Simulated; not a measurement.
# Charge state +1 of V_O-H in SiO2 (P3_121)

Wanted: the geometry of V_O-H at charge +1 in SiO2 (P3_121), and the states that it brings. We take a cell of 72 host atoms with 1 O taken out and 1 H put in.

Main program and level: unnamed code; plane-wave PAW DFT, r2SCAN; relaxation and single points of a defect supercell at fixed charge in a uniform background.

## 1. The starting structure

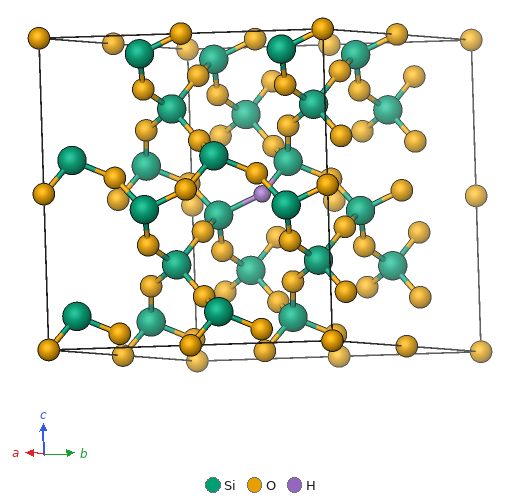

Start, viewed slightly off an axis; silicon teal, oxygen orange, hydrogen purple. Bonds to atoms that aren't drawn are left out. Some periodic images of atoms are drawn too.

The cell holds 72 atoms: 24 Si, 47 O and 1 H. Cell: a = 9.842 Å, b = 9.842 Å, c = 10.833 Å, α = 90.0°, β = 90.0°, γ = 120.0°. It derives from SiO2 (space group P3_121). Nearest the centre at fractional (0.293, 0.428, 0.559): H72 at 0.09 Å, Si10 at 1.61 Å, Si29 at 1.62 Å, O15 at 2.62 Å, O33 at 2.62 Å, O9 at 2.62 Å, O34 at 2.64 Å, O4 at 2.65 Å. The cell carries charge +1.

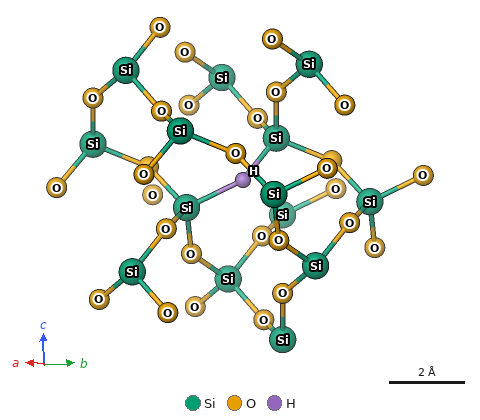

The atoms within 5 Å of the centre. Bonds to atoms that aren't drawn are left out.

As a file:

```xyz
72
Lattice="9.8422 0.0000 0.0000 -4.9211 8.5236 0.0000 0.0000 0.0000 10.8331" Properties=species:S:1:pos:R:3 pbc="T T T"
Si    1.3066    2.2631    0.0000
Si   -1.1539    1.9987    3.6110
Si    2.3079    0.0000    1.8055
O     0.3072    1.7610    4.2497
O     0.7818    3.6474    0.6387
O    -1.0891    3.1152    2.4442
O     1.3715    1.1466    1.1668
O     3.2424    0.6144    2.9723
O     2.7678    2.5008    4.7778
Si    1.3066    2.2631    5.4165
Si   -1.1539    1.9987    9.0276
Si    2.3079    0.0000    7.2220
O     0.3072    1.7610    9.6663
O    -1.0891    3.1152    7.8608
O     1.3715    1.1466    6.5833
O     3.2424    0.6144    8.3889
O     2.7678    2.5008   10.1944
Si   -1.1539    6.5249    0.0000
Si   -3.6145    6.2605    3.6110
Si   -0.1527    4.2618    1.8055
O    -2.1533    6.0228    4.2497
O    -1.6787    7.9092    0.6387
O    -3.5496    7.3770    2.4442
O    -1.0891    5.4084    1.1668
O     0.7818    4.8762    2.9723
O     0.3072    6.7626    4.7778
Si   -1.1539    6.5249    5.4165
Si   -3.6145    6.2605    9.0276
Si   -0.1527    4.2618    7.2220
O    -2.1533    6.0228    9.6663
O    -1.6787    7.9092    6.0552
O    -3.5496    7.3770    7.8608
O    -1.0891    5.4084    6.5833
O     0.7818    4.8762    8.3889
O     0.3072    6.7626   10.1944
Si    6.2277    2.2631    0.0000
Si    3.7672    1.9987    3.6110
Si    7.2290    0.0000    1.8055
O     5.2283    1.7610    4.2497
O     5.7029    3.6474    0.6387
O     3.8320    3.1152    2.4442
O     6.2926    1.1466    1.1668
O     8.1635    0.6144    2.9723
O     7.6889    2.5008    4.7778
Si    6.2277    2.2631    5.4165
Si    3.7672    1.9987    9.0276
Si    7.2290    0.0000    7.2220
O     5.2283    1.7610    9.6663
O     5.7029    3.6474    6.0552
O     3.8320    3.1152    7.8608
O     6.2926    1.1466    6.5833
O     8.1635    0.6144    8.3889
O     7.6889    2.5008   10.1944
Si    3.7672    6.5249    0.0000
Si    1.3066    6.2605    3.6110
Si    4.7684    4.2618    1.8055
O     2.7678    6.0228    4.2497
O     3.2424    7.9092    0.6387
O     1.3715    7.3770    2.4442
O     3.8320    5.4084    1.1668
O     5.7029    4.8762    2.9723
O     5.2283    6.7626    4.7778
Si    3.7672    6.5249    5.4165
Si    1.3066    6.2605    9.0276
Si    4.7684    4.2618    7.2220
O     2.7678    6.0228    9.6663
O     3.2424    7.9092    6.0552
O     1.3715    7.3770    7.8608
O     3.8320    5.4084    6.5833
O     5.7029    4.8762    8.3889
O     5.2283    6.7626   10.1944
H     0.7522    3.7229    6.0918
```

The host's dielectric constants go in as inputs: (2.49, 2.49, 2.52) for the electrons alone, (4.64, 4.64, 4.86) with the ions, computed on the host (DFPT, PBEsol, on the r2SCAN cell), and a cell off the functional's own equilibrium shifts the ionic part.

The cell's shortest repeat is 9.8 Å.

## 2. Geometry, r2SCAN

Each atom starts 0.05 Å or so off its site in a random direction. Forces are taken at one point at (¼, ¼, ¼). The cell holds 1 electron fewer than the neutral one, with a uniform background that keeps it neutral on the whole.

The input, qp1.relax/input.yaml:

```yaml
crystal:
  lattice:
    - [4.92110207, 0.0, 0.0]
    - [-2.46055103, 4.2617994, 0.0]
    - [0.0, 0.0, 5.41653476]
  atoms:
    - { symbol: Si, position: [0.53102872, 0.53102872, 0.0] }
    - { symbol: Si, position: [0.0, 0.46897128, 0.66666667] }
    - { symbol: Si, position: [0.46897128, 0.0, 0.33333333] }
    - { symbol: O, position: [0.26903805, 0.413213, 0.78458424] }
    - { symbol: O, position: [0.586787, 0.85582505, 0.11791757] }
    - { symbol: O, position: [0.14417495, 0.73096195, 0.4512509] }
    - { symbol: O, position: [0.413213, 0.26903805, 0.21541576] }
    - { symbol: O, position: [0.73096195, 0.14417495, 0.5487491] }
    - { symbol: O, position: [0.85582505, 0.586787, 0.88208243] }
  supercell: [2, 2, 2]
  defects:
    - { vacancy: 13 }
    - { interstitial: { symbol: H, position: [0.294817, 0.436772, 0.562337] } }
total_charge: 1
basis:
  ecutwfc: 500
  xc_grid: 2
hamiltonian:
  xc: r2scan
  pseudopotentials: { kind: paw, paw: { folder: soft_1 } }
kpoints:
  mp_grid: { grid: [1, 1, 1], shift: [0.25, 0.25, 0.25] }
scf:
  occupations: { method: fixed }
  max_iter: 60
output:
  forces: true
  charged_corrections:
    epsilon: [2.49, 2.49, 2.52]
    static_epsilon: [4.64, 4.64, 4.86]
    defect_position: [0.293394, 0.427913, 0.558959]
relax:
  f_tol: 0.02
  max_steps: 80
  random_displacement: { amplitude: 0.05, seed: 9246 }
checkpoint:
  write: "../qp1.relax.run"
  compress: false
  write_wavefunctions: true
  write_every: 100000
```

Run with:

```sh
$ dft run input.yaml --threads 8 --pin off --max-ram 15073MiB --backend cpu --events-out ev --progress --plain --runs-dir out
```

Numbers of over 12 decimals in the logs are rounded to 6 here.

Log:

```text
[... repeated set-up lines and file paths are left out, and long positions are rounded to six places ...]
Engine: dft, aarch64-unknown-linux-gnu
Pseudopotentials: kind: paw
Pseudopotential: Si, paw, valence charge 4, recommended cutoff 500 eV (meta_gga), soft_1/Si.paw
Pseudopotential: O, paw, valence charge 6, recommended cutoff 500 eV (meta_gga), soft_1/O.paw
Pseudopotential: H, paw, valence charge 1, recommended cutoff 500 eV (meta_gga), soft_1/H.paw
Functional definition: r2SCAN
  parameter k0 = 0.174
  parameter k1 = 0.065
  parameter a1 = 4.9479
  exchange = r2scan_x(k0 = k0, k1 = k1, a1 = a1)
  correlation = r2scan_c
Crystal: 72 atoms, lattice volume = 908.797 Å³
Basis set: ecut = 500 eV, 23025 PW (Γ), exchange–correlation on 144×144×160 points (8 copies of the dense FFT grid, shifted against one another)
Bands: 261, of which v1, the nominal top of the filled ones, is band 189 counted from 1 (188 counted from 0)
Symmetry: 1 space group operations
k-points: 1
Non-local potential: Si, projectors of the file, l = 0: 2, l = 1: 2, l = 2: 1
Non-local potential: O, projectors of the file, l = 0: 2, l = 1: 2, l = 2: 1
Non-local potential: H, projectors of the file, l = 0: 2, l = 1: 1
PAW form: soft (Blöchl's): semilocal exchange-correlation on the pseudo side does not see the compensation charge
PAW frozen core: Si, regenerated for the run's functional (the file was generated under x = pbe(κ = 0.804, μ = 0.219515), c = pbe(β = 0.066725))
PAW frozen core: O, regenerated for the run's functional (the file was generated under x = pbe(κ = 0.804, μ = 0.219515), c = pbe(β = 0.066725))
PAW one-centre angular grid: Si, 302 points (default); XC on 160 Gauss nodes
PAW one-centre angular grid: O, 302 points (default); XC on 160 Gauss nodes
PAW one-centre angular grid: H, 302 points (default); XC on 160 Gauss nodes
Initial density: superposition of atomic densities (chi_scale 0.1, normalization cell, long waves kept (reshape's long-wave potential 0.26 eV rms))
Initial wavefunctions: pseudopotential atomic-orbital guess
Functional: x = r2scan, c = r2scan; τ floored in thin density (d = 2e-4 eV/Å³)
SCF iter   1: F=—  HF=-42200.645120 eV  |F-HF|=—  |Δ(HF+E_count)|=         —  Δρ=1.34e-1  dr2=1.51e2  dr2_τ=1.65e1  ethr=3.10e-3  ⟨swp⟩=6.0  Hψ=857  notcnv=0  defer=68
preconditioner: auto → Resta (q_TF=auto, 2.357 Å⁻¹)  ε∞=2.6  [insulator: Δε(μ)=5.854 eV  Ē_g=19.145 eV  n_scr=212 (ndim 8)  ℏωp=23.9 eV  f_vac=0.003  ε∞_Penn≈2.6]
SCF iter   2: F=—  HF=-42164.756599 eV  |F-HF|=—  |Δ(HF+E_count)|=    3.59e1  Δρ=4.49e-2  dr2=8.91e0  dr2_τ=3.12e0  ethr=3.10e-3  ⟨swp⟩=4.0  Hψ=609  notcnv=0  defer=70
SCF iter   3: F=—  HF=-42167.687298 eV  |F-HF|=—  |Δ(HF+E_count)|=    2.93e0  Δρ=2.23e-2  dr2=2.46e0  dr2_τ=1.74e-1  ethr=2.36e-3  ⟨swp⟩=2.0  Hψ=196  notcnv=0  defer=69
SCF iter   4: F=—  HF=-42168.162814 eV  |F-HF|=—  |Δ(HF+E_count)|=   4.76e-1  Δρ=2.76e-3  dr2=4.79e-2  dr2_τ=7.25e-3  ethr=6.50e-4  ⟨swp⟩=4.0  Hψ=463  notcnv=0  defer=70
SCF iter   5: F=—  HF=-42168.165491 eV  |F-HF|=—  |Δ(HF+E_count)|=   2.68e-3  Δρ=1.12e-3  dr2=7.62e-3  dr2_τ=1.10e-3  ethr=1.27e-5  ⟨swp⟩=4.0  Hψ=387  notcnv=0  defer=70
SCF iter   6: F=—  HF=-42168.169000 eV  |F-HF|=—  |Δ(HF+E_count)|=   3.51e-3  Δρ=3.31e-4  dr2=8.12e-4  dr2_τ=7.39e-5  ethr=2.02e-6  ⟨swp⟩=2.0  Hψ=451  notcnv=0  defer=70
SCF iter   7: F=—  HF=-42168.169580 eV  |F-HF|=—  |Δ(HF+E_count)|=   5.80e-4  Δρ=1.15e-4  dr2=1.04e-4  dr2_τ=8.95e-6  ethr=2.15e-7  ⟨swp⟩=2.0  Hψ=375  notcnv=0  defer=70
SCF iter   8: F=—  HF=-42168.169604 eV  |F-HF|=—  |Δ(HF+E_count)|=   2.41e-5  Δρ=3.49e-5  dr2=1.05e-5  dr2_τ=9.27e-7  ethr=2.76e-8  ⟨swp⟩=2.0  Hψ=378  notcnv=0  defer=70
SCF iter   9: F=-42168.169606 eV  HF=-42168.169606 eV  |F-HF|=2.93e-8  |Δ(HF+E_count)|=   2.43e-6  Δρ=7.45e-6  dr2=4.02e-7  dr2_τ=4.93e-8  ethr=2.65e-9  ⟨swp⟩=4.0  Hψ=785  notcnv=0
SCF 1 converged in 9 iterations: F = -42168.169606 eV  dr2 = 4.02e-7
  greatest PAW one-centre occupation: 0.874 electrons in one spin orbital (limit 2), on the O atom at site 57 (counted from 0), in its partial waves of l = 0
relax step   1: F+E_penalty+E_count = -42168.16960619 eV  Δ(F+E_penalty+E_count) = +0.000e0 eV  max|allowed force component| = 3.865e0 eV/Å  Δτ_max = 0.0000 Å  (9 SCF iters, dr2 threshold 1.00e-5 eV, accepted)
[... the SCF cycles and remarks between the steps are left out from here to the last step ...]
relax step   2: F+E_penalty+E_count = -42170.25823277 eV  Δ(F+E_penalty+E_count) = -2.089e0 eV  max|allowed force component| = 2.388e0 eV/Å  Δτ_max = 0.0819 Å  (6 SCF iters, dr2 threshold 1.00e-4 eV, accepted)
relax step   3: F+E_penalty+E_count = -42171.58483790 eV  Δ(F+E_penalty+E_count) = -1.327e0 eV  max|allowed force component| = 6.298e-1 eV/Å  Δτ_max = 0.2000 Å  (6 SCF iters, dr2 threshold 1.00e-4 eV, accepted)
relax step   4: F+E_penalty+E_count = -42171.67501974 eV  Δ(F+E_penalty+E_count) = -9.018e-2 eV  max|allowed force component| = 4.941e-1 eV/Å  Δτ_max = 0.1327 Å  (6 SCF iters, dr2 threshold 2.76e-5 eV, accepted)
relax step   5: F+E_penalty+E_count = -42171.69407452 eV  Δ(F+E_penalty+E_count) = -1.905e-2 eV  max|allowed force component| = 2.314e-1 eV/Å  Δτ_max = 0.0502 Å  (5 SCF iters, dr2 threshold 1.70e-5 eV, accepted)
relax step   6: F+E_penalty+E_count = -42171.70283482 eV  Δ(F+E_penalty+E_count) = -8.760e-3 eV  max|allowed force component| = 1.097e-1 eV/Å  Δτ_max = 0.0425 Å  (7 SCF iters, dr2 threshold 1.17e-5 eV, accepted)
relax step   7: F+E_penalty+E_count = -42171.70493788 eV  Δ(F+E_penalty+E_count) = -2.103e-3 eV  max|allowed force component| = 1.354e-2 eV/Å  Δτ_max = 0.0098 Å  (6 SCF iters, dr2 threshold 2.64e-6 eV, accepted)
iter 1 solved again at ethr=1.18e-10 eV; its pass at ethr=3.10e-3 eV (dr2=4.48e-7 eV) is discarded
SCF iter   1: F=—  HF=-42171.704938 eV  |F-HF|=—  |Δ(HF+E_count)|=         —  Δρ=7.90e-6  dr2=4.48e-7  dr2_τ=2.23e-8  ethr=1.18e-10  ⟨swp⟩=1.0  Hψ=595  notcnv=0  defer=63
SCF iter   2: F=-42171.704938 eV  HF=-42171.704938 eV  |F-HF|=4.33e-8  |Δ(HF+E_count)|=   9.00e-8  Δρ=3.57e-6  dr2=9.88e-8  dr2_τ=2.86e-9  ethr=2.65e-11  ⟨swp⟩=3.0  Hψ=800  notcnv=0
SCF 8 converged in 2 iterations: F = -42171.704938 eV  dr2 = 9.88e-8
relax step   8: F+E_penalty+E_count = -42171.70493797 eV  Δ(F+E_penalty+E_count) = -8.868e-8 eV  max|allowed force component| = 1.348e-2 eV/Å  Δτ_max = 0.0000 Å  (2 SCF iters, accepted)
NSCF: frozen V_eff on 1 k-points
the band table was solved once a step of the walk had ended and its energy, with any forces and stress, was formed, with the checks that follow a solve (1441 applications of the Hamiltonian). They found nothing against the state; [...]
iter 1 solved again at ethr=2.61e-11 eV; its pass at ethr=3.10e-3 eV (dr2=9.88e-8 eV) is discarded
SCF iter   1: F=—  HF=-42171.704938 eV  |F-HF|=—  |Δ(HF+E_count)|=         —  Δρ=3.57e-6  dr2=9.87e-8  dr2_τ=2.85e-9  ethr=2.61e-11  ⟨swp⟩=1.0  Hψ=728  notcnv=0
SCF iter   2: F=-42171.704938 eV  HF=-42171.704938 eV  |F-HF|=5.82e-9  |Δ(HF+E_count)|=   2.10e-8  Δρ=1.67e-6  dr2=2.54e-8  dr2_τ=6.56e-10  ethr=2.61e-11  ⟨swp⟩=4.0  Hψ=648  notcnv=0
SCF 9 converged in 2 iterations: F = -42171.704938 eV  dr2 = 2.54e-8
NSCF: frozen V_eff on 1 k-points
the band table was solved once a step of the walk had ended and its energy, with any forces and stress, was formed, with the checks that follow a solve (929 applications of the Hamiltonian). They found nothing against the state; [...]
SCF converged after 2 iterations
Free energy (F): -42171.704938 eV
Harris-Foulkes:  -42171.704938 eV  (|F-HF|=5.82e-9)
Internal energy: -42171.704938 eV  (E = F + TS)
E sigma→0 (E₀):  -42171.704938 eV
Fermi energy:    1.969359 eV
--- Per-component energies (eV) ---
  E_band       = -1937.936836
  E_kinetic    = 9225.705359
  E_local      = -23266.139716  (includes V_loc(G=0)·N_el)
  E_nonlocal   = 2936.864006
  E_hartree    = 8562.666928
  E_xc         = -4648.952461
  E_vxc        = -6118.397219  (∫ρ·V_xc dr)
  E_paw        = -20238.255406  (= ΣΔE_a)
  E_vpaw       = -2223.762920  (= ΣTr[D̂ρ^β])
  E_aug_tail   = 0.013334  (compensation charges beyond the density's cutoff)
  E_vtau       = 382.447208  (kinetic-family band-sum trace: ∫τ·v_τ [+ j·A + Jᵃ·Aᵃ] dr)
  E_ewald      = -14740.271354
  E_core_change = -3.335627  (= ΣΔE_core)
  E_smearing   = -0.000000  (= −TS)
  E_closure    = 0.000000  (closes the sum)
  E_deformation_potential = 11.775856  (in the stress; not in F)
  Σ components = -42171.704938   (vs F -42171.704938, Δ=0.00e0)
--- Forces (eV/Å), atoms counted from 1 ---
  atom   1  Si    -0.00006657    -0.00212270     0.00941856
  atom   2  Si    -0.00233984    -0.00348310    -0.00296098
  [... 1 atom left out ...]
  atom   4  O     -0.00079940    -0.00202728     0.00045963
  [... 4 atoms left out ...]
  atom   9  O     -0.00224126     0.00339168     0.00540673
  atom  10  Si    -0.00418465     0.01344585     0.00801245
  [... 3 atoms left out ...]
  atom  14  O      0.00565011     0.00053733     0.00423781
  atom  15  O     -0.00421870    -0.00213738     0.00074325
  [... 9 atoms left out ...]
  atom  25  O     -0.00112019    -0.00429894    -0.00119091
  [... 3 atoms left out ...]
  atom  29  Si     0.00642303    -0.00450046    -0.00372193
  [... 3 atoms left out ...]
  atom  33  O      0.00038190     0.00026672     0.00079318
  atom  34  O     -0.00272726    -0.00116771     0.00063007
  [... 37 atoms left out ...]
  atom  72  H      0.00264521    -0.00657391    -0.00135512
  max |Σ_I F_I| component: 8.24e-4 eV/Å
--- Charged-cell corrections in eV (Makov–Payne, q = +1.000 e, ε = [4.640, 4.640, 4.860]) ---
  F (periodic)     = -42171.704938  (uncorrected; the corrections below are reported, never added to it)
  E_corr1          = +0.447975  (monopole, q²α_M/2ε̄L, of the cell on which ε is isotropic)
  F Makov-Payne    = -42171.256963  (F + E_corr1; no measured alignment; for a localised charge, not one spread in a band: unchecked)
  no potential alignment in this run, which stands beside a crystal: run the host's input off dft write-host-input, and read the two finished runs by dft place-levels (neither reads a slab, a wire or a sheet, whose cell leaves a vacuum)
--- Band table (eV) ---
  k-point 0: bands = ["-18.3644", "-18.2520", "-18.0878", "-18.0532", [... 253 left out ...] "14.7901", "14.8520", "14.8990", "14.9520"]
--- Relaxed structure (8 steps of the walk, 8 accepted, 0 SCFs on fresh bases) ---
  F+E_penalty+E_count = -42171.70493797 eV   max|allowed force component| = 1.348e-2 eV/Å
  atoms:
    - { symbol: Si, position: [0.265663, 0.265217, 0.001737] }
    - { symbol: Si, position: [-0.005200, 0.239230, 0.333003] }
    [... 1 atom left out ...]
    - { symbol: O, position: [0.130823, 0.217739, 0.400504] }
    [... 4 atoms left out ...]
    - { symbol: O, position: [0.427365, 0.300274, 0.439386] }
    - { symbol: Si, position: [0.262310, 0.253072, 0.499191] }
    [... 3 atoms left out ...]
    - { symbol: O, position: [0.073197, 0.354818, 0.720910] }
    - { symbol: O, position: [0.208991, 0.131148, 0.609531] }
    [... 9 atoms left out ...]
    - { symbol: O, position: [0.365032, 0.572679, 0.275880] }
    [... 3 atoms left out ...]
    - { symbol: Si, position: [0.232266, 0.498254, 0.673738] }
    [... 3 atoms left out ...]
    - { symbol: O, position: [0.211634, 0.618460, 0.591187] }
    - { symbol: O, position: [0.370956, 0.568823, 0.771165] }
    [... 37 atoms left out ...]
    - { symbol: H, position: [0.292491, 0.412390, 0.570358] }
```

Elapsed: 67 s, on 8 threads of Arm Neoverse V2, shared host; peak memory 2.2 GiB; 8.3 min of CPU time.

Relaxation path:

| step | energy less that of the first step (eV) | largest force component (eV/Å) |
| --- | --- | --- |
| 1 | 0.0000 | 3.8651 |
| 2 | -2.0886 | 2.3883 |
| 3 | -3.4152 | 0.6298 |
| 4 | -3.5054 | 0.4941 |
| 5 | -3.5245 | 0.2314 |
| 6 | -3.5332 | 0.1097 |
| 7 | -3.5353 | 0.0135 |
| 8 | -3.5353 | 0.0135 |

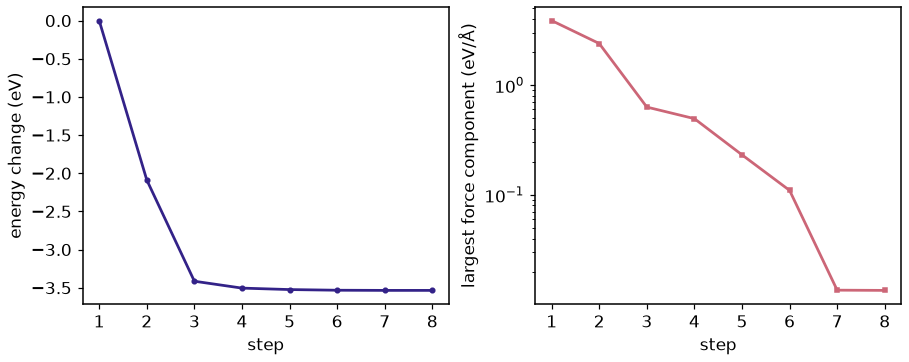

Energy and largest force along the relaxation.

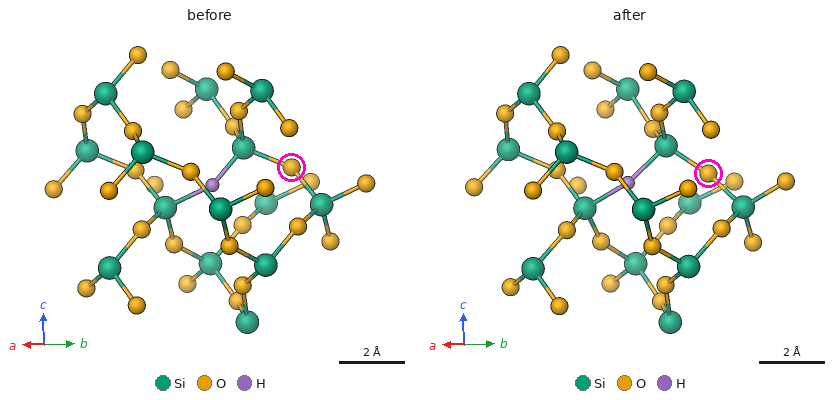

Before and after: the atoms that start within 5 Å of the centre. O33, which moves most, is ringed if it is among them. Bonds to atoms that aren't drawn are left out.

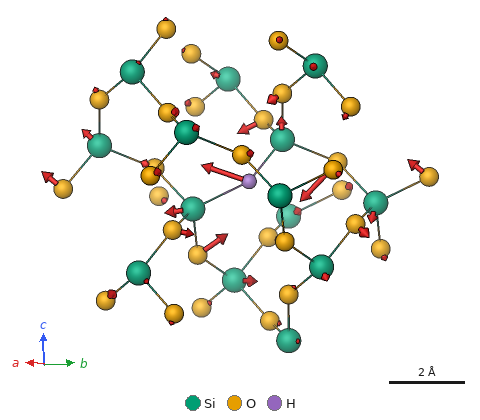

Displacements in the relaxation from the typed sites near the centre, exaggerated, the mean shift taken out; the longest in the cell stands for 0.26 Å. Bonds to atoms that aren't drawn are left out.

The atoms that moved most (Å, from the sites as typed, ahead of the random displacement, the mean shift of all atoms taken out):

| atom | dx | dy | dz | length |
| --- | --- | --- | --- | --- |
| O33 | 0.128 | -0.132 | -0.179 | 0.257 |
| H72 | 0.097 | -0.203 | 0.086 | 0.241 |
| O4 | -0.092 | 0.099 | 0.089 | 0.162 |
| O14 | 0.063 | -0.086 | -0.052 | 0.119 |
| O31 | 0.024 | -0.082 | 0.073 | 0.113 |
| Si10 | 0.029 | -0.101 | -0.009 | 0.106 |
| O44 | -0.073 | 0.052 | -0.019 | 0.092 |
| Si2 | -0.075 | 0.045 | -0.004 | 0.088 |

The largest force component ends at 0.0135 eV/Å, within the tolerance of 0.02 eV/Å. The energy fell by 3.54 eV, counted from the randomly displaced start.

The atoms nearest to the centre after the run:

| atom | distance (Å) |
| --- | --- |
| H72 | 0.193 |
| Si29 | 1.674 |
| Si10 | 1.717 |
| O33 | 2.407 |
| O4 | 2.545 |
| O9 | 2.579 |
| O34 | 2.595 |
| O14 | 2.595 |

Neighbours of the added atoms: H72: Si10 1.64, Si29 1.68, O15 2.50 Å.

(Part 1 of 2 ends here.)

[Logs are printed without paths, hosts, clocks, repeated set-up lines and the standing remarks that a program may print on its own settings, such as how far it seeks lower states.]

[Hosts, paths, dates, database ids (printed as entryN), source tags and the programs' standing remarks are cut or masked in the printed files.]

[A defect's name tells the site on which it was built; relaxed atoms can leave that site.]

[For some hosts the program warned that the k-mesh of the response run may be too coarse for force constants and the static dielectric constant; such warnings are not shown here.]
